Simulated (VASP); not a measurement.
# FeGe: structure and properties in VASP

What structure and properties does PBE + U give FeGe, and how near are they to the measured ones? The steps: full relaxation (PBE + U), second relaxation and single point with fields (PBE + U). The start is a cell from a database of measured crystal structures.

Main program and level: VASP 6.6.1; PBE, DFT+U (Fe d 5 eV), spin-polarised from a ferromagnetic start; plane waves and PAW (Fe, Ge_d).

**Measured values to reproduce.**

“Chiral magnetic excitations in FeGe films” (2016, arxiv:1608.03582) quotes from earlier work for FeGe, cubic B20 (bulk, quoted from earlier work, 290 K): lattice constant a (bulk cubic lattice constant) 4.701 Å [Literature value cited for bulk FeGe].

Report form: the programs' logs are mostly left out.

The database entry behind the starting cell differs from later determinations by our own check (about 0.2 % short), so it need not match the best structure at ambient conditions.

**1. The starting structure**

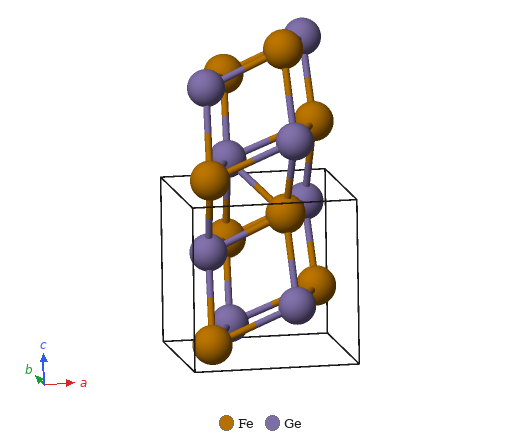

The starting structure, seen slightly off an axis (iron orange, germanium purple). 1×1×2 cells are drawn.

Coordinates:

```cif
data_structure
_symmetry_space_group_name_H-M 'P2_13'
_symmetry_Int_Tables_number 198
_cell_length_a 4.6890
_cell_length_b 4.6890
_cell_length_c 4.6890
_cell_angle_alpha 90.000
_cell_angle_beta 90.000
_cell_angle_gamma 90.000
_cell_volume 103.10
loop_
_atom_site_label
_atom_site_type_symbol
_atom_site_symmetry_multiplicity
_atom_site_Wyckoff_symbol
_atom_site_fract_x
_atom_site_fract_y
_atom_site_fract_z
_atom_site_occupancy
Fe1 Fe 4 a 0.13500 0.13500 0.13500 1
Ge1 Ge 4 a 0.84200 0.84200 0.84200 1
```

**2. Full relaxation (PBE + U)**

Properties are meant for the cell that this level of theory prefers, so cell and atoms are relaxed first (ISIF = 3) until forces and stress are small; EDIFFG sets the threshold. PBE, the usual starting point, adds the gradient of the density. A Hubbard U penalises fractional filling of the localised shell, which semilocal functionals favour.

INCAR reads:

```
SYSTEM = FeGe
PREC = Accurate
ENCUT = 410
EDIFF = 1E-06
NELM = 100
ISMEAR = 0
SIGMA = 0.05
LREAL = .FALSE.
ALGO = Normal
GGA = PE
NBANDS = 65
ISPIN = 2
MAGMOM = 3 3 3 3 0 0 0 0
LDAU = .TRUE.
LDAUTYPE = 2
LDAUL = 2 -1
LDAUU = 5 0
LDAUJ = 0 0
LDAUPRINT = 1
LASPH = .TRUE.
LMAXMIX = 4
LORBIT = 11
LWAVE = .FALSE.
LCHARG = .FALSE.
KPAR = 4
IBRION = 2
NSW = 60
ISIF = 3
EDIFFG = -0.01
```

POSCAR reads:

```
FeGe
1.0
    4.6890000000      0.0000000000      0.0000000000
    0.0000000000      4.6890000000      0.0000000000
    0.0000000000      0.0000000000      4.6890000000
Fe Ge
4 4
Direct
    0.1350000000      0.1350000000      0.1350000000
    0.3650000000      0.8650000000      0.6350000000
    0.6350000000      0.3650000000      0.8650000000
    0.8650000000      0.6350000000      0.3650000000
    0.8420000000      0.8420000000      0.8420000000
    0.6580000000      0.1580000000      0.3420000000
    0.3420000000      0.6580000000      0.1580000000
    0.1580000000      0.3420000000      0.6580000000
```

KPOINTS reads:

```
Automatic mesh
0
Gamma
5 5 5
0 0 0
```

The projector-augmented-wave data sets are Fe and Ge_d (PBE family, release 64).

Launch:

```console
$ mpirun -np 4 vasp_std
```

Run time: 5.9 min. Hardware: 4 MPI ranks of Intel Xeon Platinum 8488C (Sapphire Rapids), shared host; peak memory 1 GiB.

The magnetic state follows from one typed start and may not be the lowest. The k-mesh is coarse for a metal. A U on the itinerant d states of such a compound is hard to justify; it moves the bands at the Fermi level and favours large moments. After so large a change of volume the plane waves of the start cell no longer fit, so the final stress carries a basis-set error. The run keeps the 12 symmetry operations of its start, so it cannot find a distortion of lower symmetry.

Relaxation path:

```csv
step,energy less that of the first step (eV),largest force (eV/Å),pressure (GPa),volume (Å³)
1,0.0000,0.4732,16.49,103.10
2,-0.8439,0.1949,0.27,124.18
3,-0.8427,0.1738,-0.56,126.63
4,-0.8451,0.1830,-0.16,125.28
5,-0.8450,0.1880,0.03,124.81
6,-0.8526,0.1346,0.06,124.71
7,-0.8607,0.0480,0.15,124.53
8,-0.8617,0.0335,0.23,124.45
9,-0.8627,0.0263,0.09,125.07
10,-0.8635,0.0250,0.06,125.88
11,-0.8637,0.0205,-0.22,127.52
12,-0.8640,0.0247,-0.01,126.64
13,-0.8640,0.0226,-0.13,127.09
14,-0.8641,0.0245,-0.04,126.87
15,-0.8641,0.0227,-0.04,126.96
16,-0.8640,0.0227,-0.14,127.03
17,-0.8643,0.0087,0.10,126.38
18,-0.8643,0.0129,0.11,126.60
19,-0.8643,0.0144,-0.05,126.69
20,-0.8643,0.0128,0.07,126.63
21,-0.8643,0.0143,0.02,126.64
22,-0.8644,0.0065,-0.07,126.73
```

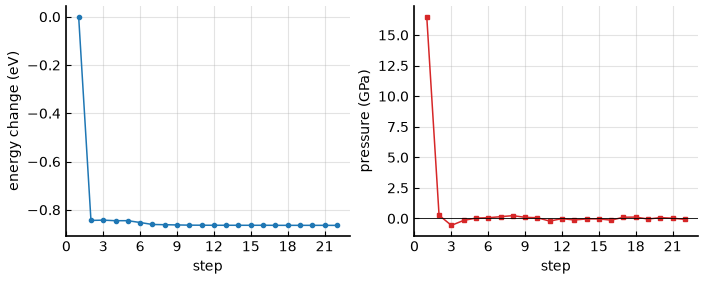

Energy and pressure along the relaxation.

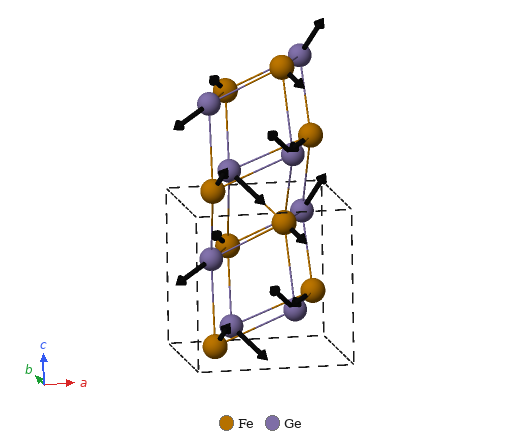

Displacements in the relaxation, exaggerated, measured against the changing cell; the longest in the cell stands for 0.06 Å. 1×1×2 cells are drawn.

```csv
"conventional cell, symmetrised",before,after,change
a (Å),4.689,5.023,+7.1 %
b (Å),4.689,5.023,+7.1 %
c (Å),4.689,5.023,+7.1 %
volume (Å³/atom),12.89,15.84,+22.9 %
```

The atoms that moved most (Å, as changes of fractional coordinates times the final cell):

```csv
atom,dx,dy,dz,length
Ge5,0.036,0.036,0.036,0.062
Ge6,-0.036,-0.036,0.036,0.062
Ge7,0.036,-0.036,-0.036,0.062
Ge8,-0.036,0.036,-0.036,0.062
Fe1,0.019,0.019,0.019,0.034
Fe2,-0.019,-0.019,0.019,0.034
Fe3,0.019,-0.019,-0.019,0.034
Fe4,-0.019,0.019,-0.019,0.034
```

The relaxed structure:

```xyz
8
Lattice="5.0229 0.0000 0.0000 0.0000 5.0229 0.0000 0.0000 0.0000 5.0229" Properties=species:S:1:pos:R:3 pbc="T T T"
Fe    0.6975    0.6975    0.6975
Fe    1.8140    4.3255    3.2089
Fe    3.2089    1.8140    4.3255
Fe    4.3255    3.2089    1.8140
Ge    4.2653    4.2653    4.2653
Ge    3.2691    0.7576    1.7538
Ge    1.7538    3.2691    0.7576
Ge    0.7576    1.7538    3.2691
```

This step gave:

- electrons: 88
- bands: 65
- irreducible k points: 11
- symmetry operations: 12
- free energy (TOTEN): -36.12 eV
- energy at zero smearing: -36.11 eV
- Fermi energy: 6.368 eV
- pressure: -0.07350 GPa
- moment of the cell, from the last line of the log: 12.09 μB
- metallic: yes
- SCF cycles over all ionic steps: 243

Spin moment in the PAW sphere by atom:

```csv
atom,spin moment in the PAW sphere (μB)
Fe1,3.26
Fe2,3.26
Fe3,3.26
Fe4,3.26
Ge5,-0.09
Ge6,-0.09
Ge7,-0.09
Ge8,-0.09
```

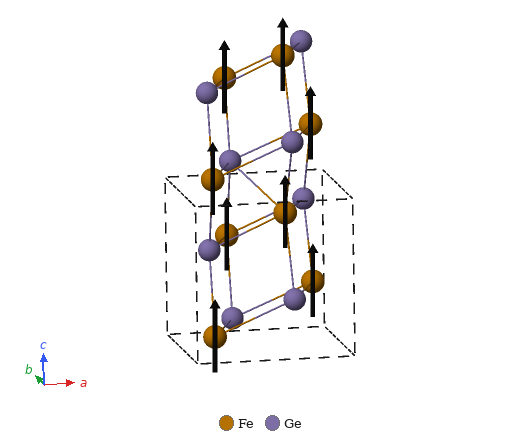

Spin moment in the PAW sphere as arrows, the longest 3.26 μB. Up and down stand for the sign. Arrows give size and sign along the axis of quantisation, drawn up and down the page. 1×1×2 cells are drawn.

It ends with a largest force of 0.007 eV/Å and a pressure of -0.07 GPa. The volume lies +22.9 % from that of the database's start. That is far more than a functional's usual error.

**3. Second relaxation**

A relaxation keeps the plane waves of the cell it began with, so it is repeated from the new cell, on a basis made for it.

INCAR is that of step 2.

POSCAR reads:

```
FeGe
1.0
    5.0229390652      0.0000000000      0.0000000000
    0.0000000000      5.0229390652      0.0000000000
    0.0000000000      0.0000000000      5.0229390652
Fe Ge
4 4
Direct
    0.1388583819      0.1388583819      0.1388583819
    0.3611416181      0.8611416181      0.6388583819
    0.6388583819      0.3611416181      0.8611416181
    0.8611416181      0.6388583819      0.3611416181
    0.8491661320      0.8491661320      0.8491661320
    0.6508338680      0.1508338680      0.3491661320
    0.3491661320      0.6508338680      0.1508338680
    0.1508338680      0.3491661320      0.6508338680
```

KPOINTS is that of step 2.

Launch:

```console
$ mpirun -np 4 vasp_std
```

Run time: 60 min. Hardware: 4 MPI ranks; peak memory 1.3 GiB.

Step by step (22 of 47):

```csv
step,energy less that of the first step (eV),largest force (eV/Å),pressure (GPa),volume (Å³)
1,0.0000,0.3667,-0.79,126.73
3,-0.0088,0.4519,1.14,126.11
5,-0.0189,0.3911,1.36,125.58
8,-0.0224,0.3702,1.45,125.34
10,-0.2552,0.5719,-1.53,135.02
12,-0.3396,0.4225,-3.14,136.69
14,-0.4830,0.0772,-2.56,136.46
16,-0.5270,0.1062,-0.40,132.17
19,-0.5317,0.0565,-0.17,131.38
21,-0.5318,0.0628,-0.04,131.05
23,-0.5316,0.0753,-0.19,131.20
25,-0.5330,0.0621,0.23,130.52
27,-0.5331,0.0296,0.18,130.82
29,-0.5330,0.0306,0.24,130.71
32,-0.5335,0.0163,-0.09,131.27
34,-0.5334,0.0264,-0.01,131.18
36,-0.5334,0.0266,-0.01,131.19
38,-0.5338,0.0101,-0.03,131.16
40,-0.5336,0.0365,-0.21,131.16
43,-0.5337,0.0137,0.04,130.94
45,-0.5338,0.0107,-0.03,130.96
47,-0.5343,0.0053,-0.09,131.11
```

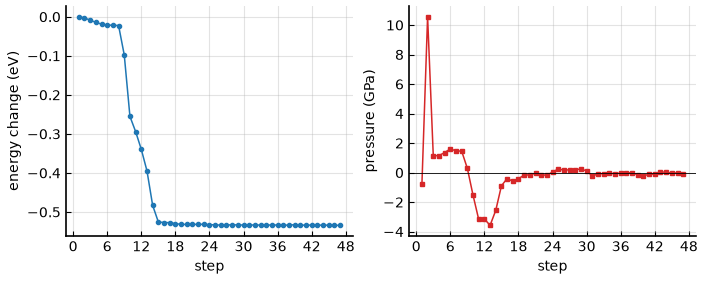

Energy and pressure along the relaxation.

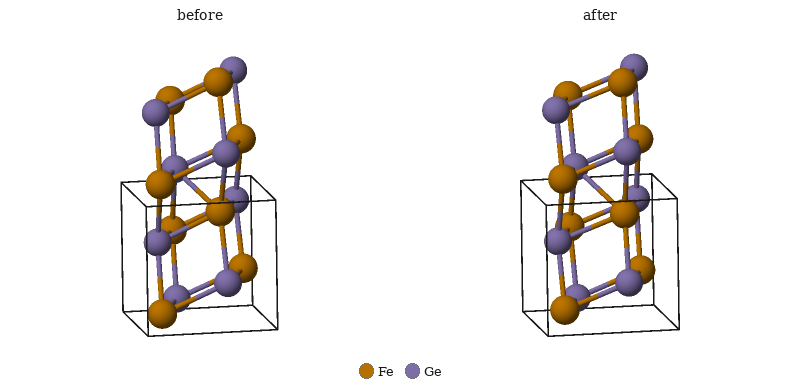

The structure before and after the relaxation, drawn at the same scale.

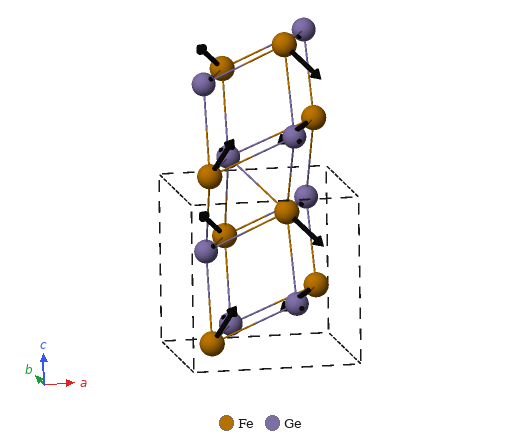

Displacements in the relaxation, exaggerated, measured against the changing cell; the longest in the cell stands for 0.20 Å. 1×1×2 cells are drawn.

```csv
"conventional cell, symmetrised",before,after,change
a (Å),5.023,5.080,+1.1 %
b (Å),5.023,5.080,+1.1 %
c (Å),5.023,5.080,+1.1 %
volume (Å³/atom),15.84,16.39,+3.5 %
```

The atoms that moved most (Å, as changes of fractional coordinates times the final cell):

```csv
atom,dx,dy,dz,length
Fe2,-0.117,-0.117,0.117,0.202
Fe3,0.117,-0.117,-0.117,0.202
Fe4,-0.117,0.117,-0.117,0.202
Fe1,0.117,0.117,0.117,0.202
Ge5,-0.009,-0.009,-0.009,0.015
Ge6,0.009,0.009,-0.009,0.015
Ge7,-0.009,0.009,0.009,0.015
Ge8,0.009,-0.009,0.009,0.015
```

The relaxed structure:

```xyz
8
Lattice="5.0801 0.0000 0.0000 0.0000 5.0801 0.0000 0.0000 0.0000 5.0801" Properties=species:S:1:pos:R:3 pbc="T T T"
Fe    0.8222    0.8222    0.8222
Fe    1.7179    4.2579    3.3623
Fe    3.3623    1.7179    4.2579
Fe    4.2579    3.3623    1.7179
Ge    4.3053    4.3053    4.3053
Ge    3.3149    0.7749    1.7652
Ge    1.7652    3.3149    0.7749
Ge    0.7749    1.7652    3.3149
```

Numbers from this step:

```yaml
free_energy_toten: -36.59 eV
energy_at_zero_smearing: -36.59 eV
fermi_energy: 6.034 eV
pressure: -0.08993 GPa
moment_of_the_cell_from_the_last_line_of_the_log: 11.87 μB
scf_cycles_over_all_ionic_steps: 1649
```

Spin moment in the PAW sphere by atom:

```csv
atom,spin moment in the PAW sphere (μB)
Fe1,3.04
Fe2,3.04
Fe3,3.04
Fe4,3.04
Ge5,-0.06
Ge6,-0.06
Ge7,-0.06
Ge8,-0.06
```

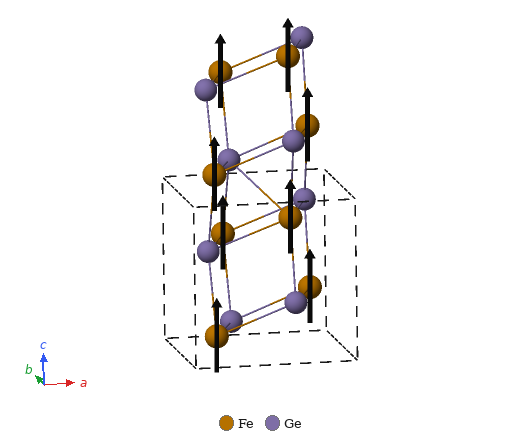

Spin moment in the PAW sphere as arrows, the longest 3.04 μB. Up and down stand for the sign. Arrows give size and sign along the axis of quantisation, drawn up and down the page. 1×1×2 cells are drawn.

It ends with a largest force of 0.005 eV/Å and a pressure of -0.09 GPa.

**4. Single point with fields (PBE + U)**

A single point on the relaxed cell gives a clean self-consistent state, with density, ELF and potential written out.

Changes to INCAR since step 3:

```diff
@@ -23,7 +23,5 @@
 LWAVE = .FALSE.
-LCHARG = .FALSE.
-KPAR = 4
-IBRION = 2
-NSW = 60
-ISIF = 3
-EDIFFG = -0.01
+LCHARG = .TRUE.
+ISIF = 2
+LELF = .TRUE.
+LVHAR = .TRUE.
```

POSCAR reads:

```
FeGe
1.0
    5.0801196656      0.0000000000      0.0000000000
    0.0000000000      5.0801196656      0.0000000000
    0.0000000000      0.0000000000      5.0801196656
Fe Ge
4 4
Direct
    0.1618483824      0.1618483824      0.1618483824
    0.3381516176      0.8381516176      0.6618483824
    0.6618483824      0.3381516176      0.8381516176
    0.8381516176      0.6618483824      0.3381516176
    0.8474702729      0.8474702729      0.8474702729
    0.6525297271      0.1525297271      0.3474702729
    0.3474702729      0.6525297271      0.1525297271
    0.1525297271      0.3474702729      0.6525297271
```

KPOINTS is that of step 3.

Launch:

```console
$ mpirun -np 4 vasp_std
```

The job ended after 3.7 min (4 MPI ranks; peak memory 0.67 GiB).

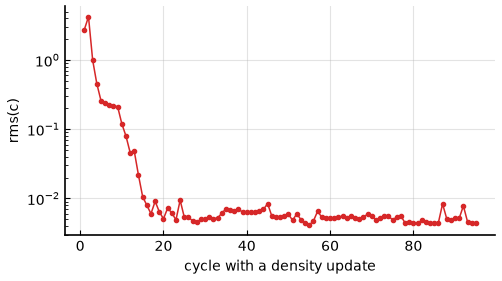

The change of the charge density, rms(c), over the last cycles.

The electronic loop ended without reaching EDIFF, so its numbers are not used.

At the end rms(c) stands at 4e-03, with no steady fall over the second half of the cycles shown.

**5. Results**

```
relaxed volume                            : 16.39 Å³/atom
relaxed conventional cell a, b, c         : 5.080, 5.080, 5.080 Å
space group after relaxing, within 0.02 Å : P2_13 (No. 198)
```

In words: With PBE + U, FeGe relaxes to 16.39 Å³/atom in space group P2_13. Against the listed cell the volume lies +27.2 %. That is far more than a functional's usual error: the listed cell, the magnetic state or a missing interaction may be at fault. Not obtained: single point with fields (PBE + U), because the run did not converge. Spin-orbit coupling is left out; it would split some degenerate bands. The k-sampling is coarse for a metal, so the Fermi level, moments, pressures and the shape of the cell carry errors. Only the typed magnetic starts were tried, so the magnetic ground state may differ and with it the other results. In such a metal, moments, volume and the states at the Fermi level hinge on the chosen U. No search among competing phases was made, and a listed structure need not be the one stable at ambient conditions. All values are for a static lattice at zero temperature.

Computed beside measured:

| quantity | measured | PBE, DFT+U |
| --- | --- | --- |
| lattice constant a (Å) | 4.701 | 5.080 (+8.1 %) |

Measured values from arxiv:1608.03582 (2016).

How well it matches: The lattice constant a is off by +8.1 %. The magnetic state of these runs (an ordered one) need not be that of the sample, so the match is not graded. Zero-point motion and thermal expansion (measured at up to 290 K) are not in the computed lattice constants.

[Lines on the potential files, build, host, timing and source positions are cut from VASP's logs without a mark.]

[Logs are printed without paths, hosts, clocks, repeated set-up lines and the standing remarks that a program may print on its own settings, such as how far it seeks lower states.]

[Hosts, paths, dates, database ids (printed as entryN), source tags and the programs' standing remarks are cut or masked in the printed files.]

[A measured line is paired with the nearest computed mode of its activity, which favours agreement.]

[In band tables of VASP the shares of atoms and orbitals are scaled to a sum of 1 inside the atoms' spheres.]
